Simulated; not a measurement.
# Ti: element swaps in one structure, part 3 of 3

Aim: put other elements on the sites of Ti (Ti → Ir; Ti → Zr), relax each crystal within the symmetry of the start, and see how size, gap and stability follow.

DFT PBEsol, scalar-relativistic, plane waves, PAW.

### 5 Full relaxation (Ir)

input.yaml

```yaml
crystal:
  lattice:
    - [2.7122748925, 0.0, 0.0]
    - [-1.3561374462, 2.3488989589, 0.0]
    - [0.0, 0.0, 4.4295454585]
  atoms:
    - { symbol: Ir, position: [0.3333333333, 0.6666666667, 0.25] }
    - { symbol: Ir, position: [0.6666666667, 0.3333333333, 0.75] }
basis:
  ecutwfc: 420
kpoints:
  mp_grid: { grid: [18, 18, 10] }
hamiltonian:
  xc: pbesol
scf:
  occupations: { method: gaussian, width: 0.1 }
output:
  forces: true
  stress: true
  eigenvalues: true
relax:
  adjacent_minimum: "off"
  f_tol: 0.01
  max_steps: 60
  cell: { stress_tol: 0.1 }
```

On the command line:

```console
dft run input.yaml --threads 1 --pin off --max-ram 2560MiB --backend cpu --events-out ev --progress --plain --runs-dir out
```

Output, shortened:

```text
Warning: RAYON_NUM_THREADS=1 ignored (pool sized by the plan → 1); use --threads N
[...]
Pseudopotentials: kind: paw
Pseudopotential: Ir, paw, valence charge 17, recommended cutoff 420 eV (normal), Ir.paw
Functional definition: PBEsol
[...]
Crystal: 2 atoms, lattice volume = 28.220 Å³
Basis set: ecut = 420 eV, 549 PW (Γ), exchange–correlation on 40×40×60 points (8 copies of the dense FFT grid, shifted against one another)
[...]
  F+E_penalty+E_count = -23597.92050964 eV   max|allowed force component| = 1.480e-16 eV/Å   (the final SCF, on the basis selected at the relaxed cell)
  cell:  # Å, volume = 28.2260 Å³
    - [2.719066004463167, -2.8939792798786092e-11, 0.0]
    - [-1.3595330022065208, 2.354780234446224, 0.0]
    - [0.0, 0.0, 4.408384597086717]
  atoms:
    - { symbol: Ir, position: [0.33333333333333337, 0.6666666666666667, 0.25000000000000006] }
    - { symbol: Ir, position: [0.6666666666666667, 0.33333333333333337, 0.7500000000000001] }
```

Run time: 28 s. Hardware: 1 thread of Arm Neoverse V1, shared host; peak memory 0.39 GiB.

The steps of the relaxation:

| step | energy from step 1 (eV/cell) | largest force component (eV/Å) | pressure (GPa) | volume (Å³) |
| --- | --- | --- | --- | --- |
| 1 | 0.0000 | 0.0000 | 0.01 | 28.22 |
| 2 | -0.0007 | 0.0000 | 0.05 | 28.22 |
| 3 | -0.0013 | 0.0000 | -0.05 | 28.23 |
| 4 | -0.0013 | 0.0000 | -0.05 | 28.23 |

Step 1 is the start. Step 4 repeats the geometry before it on a plane-wave basis chosen anew for that cell, so its energy need not be comparable with the rows above.

|  | before | after | change |
| --- | --- | --- | --- |
| a (Å) | 2.712 | 2.719 | +0.3 % |
| b (Å) | 2.712 | 2.719 | +0.3 % |
| c (Å) | 4.430 | 4.408 | -0.5 % |
| volume (Å³/atom) | 14.11 | 14.11 | 0.0 % |
| shortest distance (Å) | 2.712 | 2.706 | -0.2 % |
| space group (0.01 Å) | P6_3/mmc | P6_3/mmc | same |

The run keeps the 24 symmetry operations of the start, so it could not have lowered the symmetry.

### 6 Ti → Zr: Zr

Zr was computed beforehand with the same settings: E(σ→0) = -8257.2705 eV for 2 atoms, gap none (metal).

### 7 Side by side

Lengths are those of the vectors of the cell that was run:

```
   swap  formula  volume (Å³/atom)  a (Å)  b (Å)  c (Å)  gap (eV)     space group
   none       Ti             16.72  2.900  2.900  4.591     metal  P6_3/mmc (194)
Ti → Ir       Ir             14.11  2.719  2.719  4.408     metal  P6_3/mmc (194)
Ti → Zr       Zr             22.47  3.186  3.186  5.112     metal  P6_3/mmc (194)
```

Lengths are those of the computed cell.

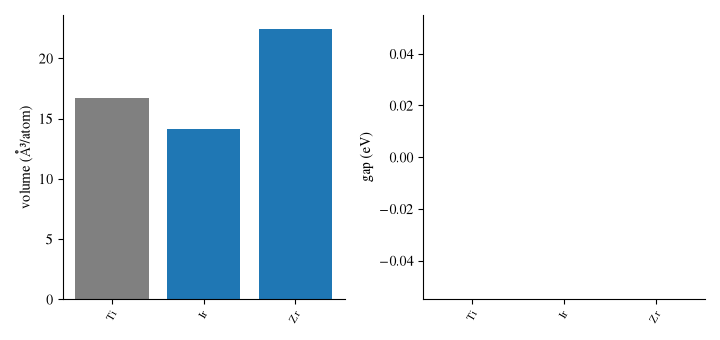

Volume, gap of each crystal; the start is grey.

### 8 What came out

The summary covers parts 1 to 3.

| quantity | value |
| --- | --- |
| Ti → Ir (Ir) | 14.11 Å³/atom, gap none (metal) |
| Ti → Zr (Zr) | 22.47 Å³/atom, gap none (metal) |

What this shows: The volume per atom runs from -15.6 % (Ir) to +34.4 % (Zr) against the relaxed parent. All of them are metals at this level. Spin-orbit coupling is left out for Ir.
